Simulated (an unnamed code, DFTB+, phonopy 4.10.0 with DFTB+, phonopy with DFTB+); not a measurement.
# HfO2 (P4_2/mnm): cheap methods against DFT phonons, part 3 of 4

Aim: how near do cheap force models come to DFT for the phonons of HfO2 (P4_2/mnm)?

unnamed code; DFT LDA, scalar-relativistic, plane waves, PAW (first level; the others are named where they enter).

So far, highest frequency (cm⁻¹): step 5 (reference phonons by linear response) 807.

## (8) From forces to phonons, DFTB+ GFN1-xTB

Level of this step: GFN1-xTB tight binding, periodic (phonopy 4.10.0 with DFTB+).

Forces over shifts give the constants, symmetry fills in the rest, and the drift of the forces is removed so that the acoustic modes vanish at Γ. Only wavevectors that fit the supercell are exact.

Input file phonons.py:

```python
import numpy as np
import phonopy

ph = phonopy.load('phonopy_disp.yaml', produce_fc=False, is_nac=False)
f = np.load('forces.npy')
ph.forces = f - f.mean(axis=1, keepdims=True)
ph.produce_force_constants()
ph.symmetrize_force_constants()
ph.run_mesh([2, 2, 4], is_gamma_center=True)
m = ph.get_mesh_dict()
for q, w, x in zip(m['qpoints'], m['weights'], m['frequencies']):
    print('q', np.round(q, 4), 'weight', w, 'THz', np.round(x, 3))
ph.run_mesh([15, 15, 15], is_gamma_center=True)
ph.run_thermal_properties(temperatures=[100, 300], cutoff_frequency=0.05)
for t, F, S, C in zip(*ph.thermal_properties.thermal_properties):
    print(f'T {t:.0f} K  F {F:.3f} kJ/mol  S {S:.3f} J/K/mol  Cv {C:.3f} J/K/mol')
```

Launch:

```bash
python phonons.py
```

The log of the run:

```text
<dir> DeprecationWarning: get_mesh_dict() is deprecated. Use the mesh property to access the Mesh result object; its qpoints, weights, frequencies, eigenvectors, and group_velocities attributes replace the dict keys.
  m = ph.get_mesh_dict()
q [0. 0. 0.] weight 1 THz [-10.629  -9.06   -7.771  -7.771  -5.921  -5.921  -5.648  -1.721  -0.
  -0.      0.      4.616   4.616   7.122   7.122   7.699   8.53   15.831]
q [-0.5  0.   0. ] weight 2 THz [-8.475 -8.475 -7.141 -7.141 -4.787 -4.787 -3.316 -3.316 -2.567 -2.567
  0.9    0.9    6.98   6.98   9.31   9.31  15.894 15.894]
q [-0.5 -0.5  0. ] weight 1 THz [-8.376 -8.376 -5.815 -5.815 -5.468 -5.468 -3.371 -3.371 -1.618 -1.618
  4.35   4.35   7.753  7.753  9.097  9.097 14.792 14.792]
q [0.   0.   0.25] weight 2 THz [-8.133 -6.443 -6.443 -5.538 -5.538 -5.188 -2.858 -2.858 -2.426 -1.606
  3.407  3.407  6.521  7.55   7.55   8.392 10.029 14.67 ]
q [-0.5   0.    0.25] weight 4 THz [-7.938 -7.938 -7.485 -7.485 -4.977 -4.977 -2.119 -2.119  2.427  2.427
  3.575  3.575  7.037  7.037  9.965  9.965 13.751 13.751]
q [-0.5  -0.5   0.25] weight 2 THz [-7.649 -7.649 -5.995 -5.995 -4.04  -4.04  -2.644 -2.644  2.657  2.657
  3.903  3.903  7.893  7.893  8.389  8.389 14.258 14.258]
q [ 0.   0.  -0.5] weight 1 THz [-7.517 -7.517 -5.468 -5.468 -4.313 -4.313 -3.702 -3.702  0.724  0.724
  3.186  3.186  7.482  7.482  7.921  7.921 12.263 12.263]
q [-0.5  0.  -0.5] weight 2 THz [-7.786 -7.786 -5.016 -5.016 -4.541 -4.541  0.787  0.787  3.14   3.14
  4.87   4.87   4.874  4.874 10.531 10.531 11.576 11.576]
q [-0.5 -0.5 -0.5] weight 1 THz [-8.971 -8.971 -6.087 -6.087 -4.621 -4.621  3.617  3.617  4.56   4.56
  5.559  5.559  8.164  8.164  8.31   8.31  13.549 13.549]
T 100 K  F 12.927 kJ/mol  S 28.030 J/K/mol  Cv 37.667 J/K/mol
T 300 K  F 0.689 kJ/mol  S 89.241 J/K/mol  Cv 70.104 J/K/mol
```

Numbers from this step:

* share of modes beyond 3i cm⁻¹ on the dense interpolated mesh: 0.4631
* lowest frequency on the path: -354.6 cm⁻¹
* highest optical zone-centre mode (no LO-TO term): 528.1 cm⁻¹
* lowest optical zone-centre mode: -354.6 cm⁻¹
* lowest mode on the q mesh (acoustic ones at the zone centre apart): -354.6 cm⁻¹

No LO-TO term; unit eigenvectors of the mass-weighted matrix. Modes at Γ, with each element's share of the kinetic energy (negative means imaginary):

| mode | frequency (cm⁻¹) | Hf % | O % |
| --- | --- | --- | --- |
| 1 | -354.6 | 15 | 85 |
| 2 | -302.2 | 0 | 100 |
| 3 | -259.2 | 24 | 76 |
| 4 | -259.2 | 24 | 76 |
| 5 | -197.5 | 0 | 100 |
| 6 | -197.5 | 0 | 100 |
| 7 | -188.4 | 44 | 56 |
| 8 | -57.4 | 56 | 44 |
| 9 | 0.0 | 85 | 15 |
| 10 | 0.0 | 85 | 15 |
| 11 | 0.0 | 85 | 15 |
| 12 | 154.0 | 88 | 12 |
| 13 | 154.0 | 88 | 12 |
| 14 | 237.6 | 4 | 96 |
| 15 | 237.6 | 4 | 96 |
| 16 | 256.8 | 0 | 100 |
| 17 | 284.5 | 0 | 100 |
| 18 | 528.1 | 0 | 100 |

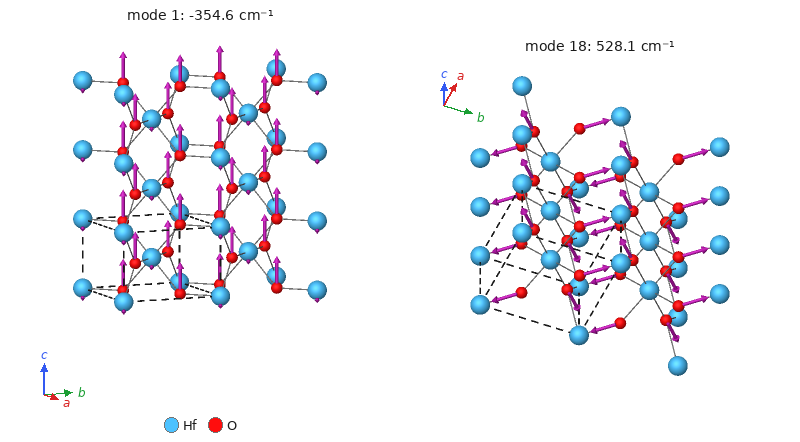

Displacement patterns of modes 1 and 18 at Γ; arrows are exaggerated. 1×2×3 cells are drawn. Some periodic images of atoms are drawn too.

Frequencies (cm⁻¹) at each irreducible wavevector; negative means imaginary. Frequencies by wavevector:

| q (fractions) | star | mode 1 | mode 2 | mode 3 | mode 4 | mode 16 | mode 17 | mode 18 |
| --- | --- | --- | --- | --- | --- | --- | --- | --- |
| 0 0 0 | 1 | -354.6 | -302.2 | -259.2 | -259.2 | 256.8 | 284.5 | 528.1 |
| -0.5 0 0 | 2 | -282.7 | -282.7 | -238.2 | -238.2 | 310.6 | 530.2 | 530.2 |
| -0.5 -0.5 0 | 1 | -279.4 | -279.4 | -194 | -194 | 303.4 | 493.4 | 493.4 |
| 0 0 0.25 | 2 | -271.3 | -214.9 | -214.9 | -184.7 | 279.9 | 334.6 | 489.3 |
| -0.5 0 0.25 | 4 | -264.8 | -264.8 | -249.7 | -249.7 | 332.4 | 458.7 | 458.7 |
| -0.5 -0.5 0.25 | 2 | -255.2 | -255.2 | -200 | -200 | 279.8 | 475.6 | 475.6 |
| 0 0 -0.5 | 1 | -250.7 | -250.7 | -182.4 | -182.4 | 264.2 | 409 | 409 |
| -0.5 0 -0.5 | 2 | -259.7 | -259.7 | -167.3 | -167.3 | 351.3 | 386.1 | 386.1 |
| -0.5 -0.5 -0.5 | 1 | -299.2 | -299.2 | -203 | -203 | 277.2 | 451.9 | 451.9 |

Phonopy, no LO-TO term. Phonon branches along the path, in cm⁻¹:

| point | branch 1 | branch 2 | branch 3 | branch 4 | branch 15 | branch 16 | branch 17 | branch 18 |
| --- | --- | --- | --- | --- | --- | --- | --- | --- |
| Γ | -355 | -302 | -259 | -259 | 238 | 257 | 284 | 528 |
| X | -283 | -283 | -238 | -238 | 311 | 311 | 530 | 530 |
| M | -279 | -279 | -194 | -194 | 303 | 303 | 493 | 493 |
| Γ | -355 | -302 | -259 | -259 | 238 | 257 | 284 | 528 |
| Z | -251 | -251 | -182 | -182 | 264 | 264 | 409 | 409 |
| R | -260 | -260 | -167 | -167 | 351 | 351 | 386 | 386 |
| A | -299 | -299 | -203 | -203 | 277 | 277 | 452 | 452 |
| Z | -251 | -251 | -182 | -182 | 264 | 264 | 409 | 409 |
| jump to X | -283 | -283 | -238 | -238 | 311 | 311 | 530 | 530 |
| R | -260 | -260 | -167 | -167 | 351 | 351 | 386 | 386 |
| jump to M | -279 | -279 | -194 | -194 | 303 | 303 | 493 | 493 |
| A | -299 | -299 | -203 | -203 | 277 | 277 | 452 | 452 |

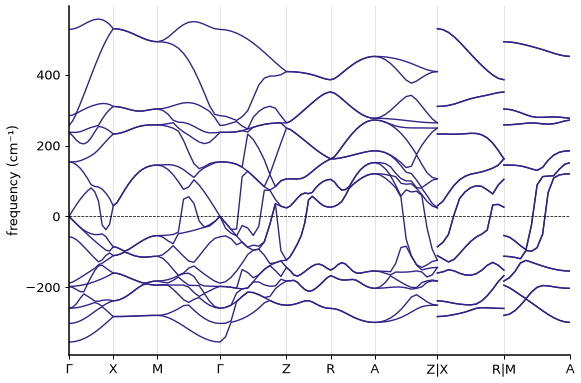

Phonon branches along the path.

The phonon density of states has structure finer than the step of the table below, so its rows give means over 100 cm⁻¹, whole bins alone (the curve runs from -365 to 583 cm⁻¹). Peaks (cm⁻¹: height): Hf -78.5: 0.0166, 112.2: 0.0298, 249.2: 0.0110; O -263.3: 0.0489, -197.7: 0.0332, -156.0: 0.0366, 142.0: 0.0104, 255.2: 0.0312, 308.8: 0.026, 451.8: 0.0148.

Phonopy on the run's constants, 11x11x17 mesh, Gaussian sigma 6.8 cm-1. Phonon density of states against wavenumber; means over each step; values in 1/cm⁻¹/cell:

| wavenumber (cm⁻¹) | Hf | O |
| --- | --- | --- |
| -300 | 0.00143 | 0.0166 |
| -200 | 0.00644 | 0.0297 |
| -100 | 0.0130 | 0.0127 |
| 0 | 0.00517 | 0.00181 |
| 100 | 0.0221 | 0.00776 |
| 200 | 0.00714 | 0.0111 |
| 300 | 0.00376 | 0.0217 |
| 400 | 6.0e-4 | 0.00867 |
| 500 | 4.4e-4 | 0.00963 |

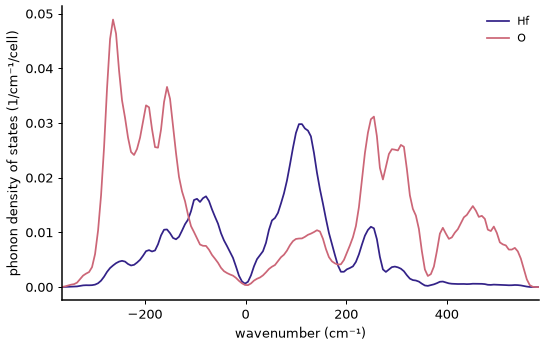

Phonon density of states against wavenumber.

The thermal lines of the log leave the imaginary modes out and are not taken as results.

The top of the spectrum, reached at another wavevector, goes from 807 cm⁻¹ in the first level to 557 cm⁻¹ in the same cell, which was relaxed with LDA and not with GFN1-xTB. An imaginary mode of 355i cm⁻¹ appears.

## (9) Side by side: unnamed-code LDA and DFTB+ GFN1-xTB

Modes are matched by rank at each shared wavevector, so modes of unlike symmetry can be paired where their order differs.

Worked out from the results:

| Item | Value |
| --- | --- |
| root-mean-square difference | 313.4 cm⁻¹ |
| largest difference | 472.9 cm⁻¹ |

The 12 of 126 modes that differ most. Frequencies side by side:

| q (reciprocal lattice) | mode | unnamed-code LDA (cm⁻¹) | DFTB+ GFN1-xTB (cm⁻¹) |
| --- | --- | --- | --- |
| 0 0 0 | 4 | 93.54 | -354.6 |
| 0 0 0 | 5 | 114.7 | -302.2 |
| 0 0 0 | 6 | 203.2 | -259.2 |
| 0 0 0 | 7 | 203.2 | -259.2 |
| 0 0 0 | 8 | 221.1 | -197.5 |
| 0 0 0 | 9 | 221.1 | -197.5 |
| 0 0 0 | 10 | 284.5 | -188.4 |
| 0 0 0 | 11 | 383.5 | -57.41 |
| 0 0 0.25 | 10 | 351 | -53.56 |
| 0 0 -0.5 | 5 | 252.6 | -143.8 |
| 0 -0.5 0 | 9 | 349.7 | -85.62 |
| 0 -0.5 0 | 10 | 349.7 | -85.62 |

Differences on the mesh leave out the acoustic modes at Γ and count each listed wavevector once.

The largest difference on the solved modes is 472.9 cm⁻¹, 59 % of the first level's highest frequency, between 285 and 188i cm⁻¹ as paired by rank.

## (10) The level's own cell, DFTB+ GFN1-xTB

A level has its own equilibrium cell, which is sought here; levels that aren't relaxed below take the first one's cell. 

Input file relax.py:

```python
import os
import numpy as np
from ase.io import read, write
from ase.units import Rydberg
from ase.calculators.dftb import Dftb
from ase.constraints import FixSymmetry
from ase.optimize import BFGS
from ase.filters import FrechetCellFilter

def calculator(label):
    return Dftb(label=label, directory=label, kpts={'size': (4, 4, 8), 'gamma': True}, Hamiltonian_='xTB', Hamiltonian_Method='GFN1-xTB', Hamiltonian_SCCTolerance=1e-8, Hamiltonian_MaxSCCIterations=200, Hamiltonian_Filling='Fermi { Temperature [K] = 300 }', Hamiltonian_Mixer='Broyden { MixingParameter = 0.1 }')

atoms = read('POSCAR')
atoms.set_constraint(FixSymmetry(atoms))
atoms.calc = calculator('relax')
opt = BFGS(FrechetCellFilter(atoms), trajectory='relax.traj')
if not opt.run(fmax=0.002, steps=60):
    raise RuntimeError('relaxation not converged')
print('cell', atoms.cell.cellpar().round(4), 'volume per atom', round(atoms.get_volume() / len(atoms), 4))
atoms.set_constraint()
if not os.environ.get('OMPI_COMM_WORLD_RANK', '0').strip('0'):
    write('POSCAR_relaxed', atoms, format='vasp', direct=True, parallel=False)
```

Input file POSCAR:

```
Hf O 
 1.0000000000000000
     4.7888534223661301    0.0000000000000000    0.0000000000000000
     0.0000000000000000    4.7888534223661301    0.0000000000000000
     0.0000000000000000    0.0000000000000000    3.1857595226074245
 Hf  O  
   2   4
Direct
 -0.0000000000000000 -0.0000000000000000  0.0000000000000000
  0.4999999999999999  0.4999999999999999  0.5000000000000000
  0.1951099423695208  0.8048900576304790  0.5000000000000000
  0.3048900576304792  0.3048900576304792  0.0000000000000000
  0.6951099423695208  0.6951099423695208  0.0000000000000000
  0.8048900576304790  0.1951099423695208  0.5000000000000000
```

Launch:

```bash
OMP_NUM_THREADS=2 python relax.py
```

The log of the run:

```text
[clock times left out]
Step          Energy          fmax
BFGS:    0     -583.236815        2.797172
BFGS:    1     -583.361075        3.105983
BFGS:    2     -584.053855        2.839473
[...]
BFGS:   14     -584.828094        0.003624
BFGS:   15     -584.828095        0.000945
cell [ 4.8114  4.8114  3.5925 90.     90.     90.    ] volume per atom 13.8611
```

Step by step:

| step | energy less that of the first step (eV) | largest force (eV/Å) | volume (Å³) |
| --- | --- | --- | --- |
| 1 | 0.0000 | 0.3085 | 73.06 |
| 2 | -0.1243 | 0.3321 | 73.58 |
| 3 | -0.8170 | 0.3793 | 76.41 |
| 4 | -1.2787 | 0.3774 | 79.52 |
| 5 | -1.5474 | 0.2820 | 82.88 |
| 6 | -1.5642 | 0.1632 | 84.16 |
| 7 | -1.5759 | 0.1609 | 83.67 |
| 8 | -1.5875 | 0.0916 | 83.20 |
| 9 | -1.5910 | 0.0161 | 83.10 |
| 10 | -1.5913 | 0.0027 | 83.15 |
| 11 | -1.5913 | 0.0031 | 83.17 |
| 12 | -1.5913 | 0.0028 | 83.17 |
| 13 | -1.5913 | 0.0017 | 83.18 |
| 14 | -1.5913 | 0.0005 | 83.18 |
| 15 | -1.5913 | 0.0003 | 83.17 |
| 16 | -1.5913 | 0.0003 | 83.17 |

| cell as run | before | after | change |
| --- | --- | --- | --- |
| a (Å) | 4.789 | 4.811 | +0.5 % |
| b (Å) | 4.789 | 4.811 | +0.5 % |
| c (Å) | 3.186 | 3.593 | +12.8 % |
| volume (Å³/atom) | 12.18 | 13.86 | +13.8 % |

The atoms that moved most (Å, as changes of fractional coordinates times the final cell):

| atom | dx | dy | dz | length |
| --- | --- | --- | --- | --- |
| O4 | -0.075 | -0.075 | 0.000 | 0.106 |
| O3 | 0.075 | -0.075 | 0.000 | 0.106 |
| O6 | -0.075 | 0.075 | 0.000 | 0.106 |
| O5 | 0.075 | 0.075 | 0.000 | 0.106 |

The relaxed structure:

```xyz
6
Lattice="4.8114 0.0000 0.0000 0.0000 4.8114 0.0000 0.0000 0.0000 3.5925" Properties=species:S:1:pos:R:3 pbc="T T T"
Hf    0.0000    0.0000    0.0000
Hf    2.4057    2.4057    1.7963
O     1.0134    3.7981    1.7963
O     1.3923    1.3923    0.0000
O     3.4191    3.4191    0.0000
O     3.7981    1.0134    1.7963
```

Numbers from this step:

- volume per atom: 13.86 Å³

Its volume is 13.8 % above that of the first level.

## (11) Displaced cells, DFTB+ GFN1-xTB (own cell)

Input file forces.py:

```python
import os
import numpy as np
from ase.io import read, write
from ase.units import Rydberg
from ase.calculators.dftb import Dftb
from glob import glob

def calculator(label):
    return Dftb(label=label, directory=label, kpts={'size': (2, 2, 2), 'gamma': True}, Hamiltonian_='xTB', Hamiltonian_Method='GFN1-xTB', Hamiltonian_SCCTolerance=1e-8, Hamiltonian_MaxSCCIterations=200, Hamiltonian_Filling='Fermi { Temperature [K] = 300 }', Hamiltonian_Mixer='Broyden { MixingParameter = 0.1 }')

forces = []
for name in sorted(glob('POSCAR-*')):
    atoms = read(name, format='vasp')
    atoms.calc = calculator(name.replace('POSCAR', 'disp'))
    forces.append(atoms.get_forces())
    print(name, 'energy', round(atoms.get_potential_energy(), 6), 'eV  largest force', round(float(abs(forces[-1]).max()), 5), 'eV/A', flush=True)
np.save('forces.npy', np.array(forces))
```

Input file POSCAR:

```
Hf O 
 1.0000000000000000
     4.8114441999999995    0.0000000000000000    0.0000000000000000
     0.0000000000000000    4.8114441999999995    0.0000000000000000
     0.0000000000000000    0.0000000000000000    3.5925047999999999
 Hf  O  
   2   4
Direct
  0.0000000000000000  0.0000000000000000  0.0000000000000000
  0.5000000000000000  0.5000000000000000  0.5000000000000000
  0.2106184000000000  0.7893816000000000  0.5000000000000000
  0.2893816000000000  0.2893816000000000  0.0000000000000000
  0.7106184000000000  0.7106184000000000  0.0000000000000000
  0.7893816000000000  0.2106184000000000  0.5000000000000000
```

Input file displace.py:

```python
import phonopy
from phonopy.interface.calculator import read_crystal_structure, write_supercells_with_displacements
cell, info = read_crystal_structure('POSCAR', interface_mode='vasp')
ph = phonopy.Phonopy(cell, supercell_matrix=[2, 2, 4], primitive_matrix='P')
ph.generate_displacements(distance=0.03)
write_supercells_with_displacements('vasp', ph.supercell, ph.supercells_with_displacements)
ph.save('phonopy_disp.yaml')
print(len(ph.supercells_with_displacements), 'displaced supercells of', len(ph.supercell), 'atoms')
```

Launch:

```bash
python displace.py
OMP_NUM_THREADS=2 python forces.py
```

The log of the run:

```text
POSCAR-001 energy -9357.241988 eV  largest force 0.47565 eV/A
POSCAR-002 energy -9357.245882 eV  largest force 0.18729 eV/A
POSCAR-003 energy -9357.245883 eV  largest force 0.18874 eV/A
```

The largest force components lie between 0.19 and 0.48 eV/Å.

(Part 3 of 4 ends here.)

[Host names and launcher messages were left out of these logs when they were recorded.]

[Logs are printed without paths, hosts, clocks, repeated set-up lines and the standing remarks that a program may print on its own settings, such as how far it seeks lower states.]

[Hosts, paths, dates, database ids (printed as entryN), source tags and the programs' standing remarks are cut or masked in the printed files.]
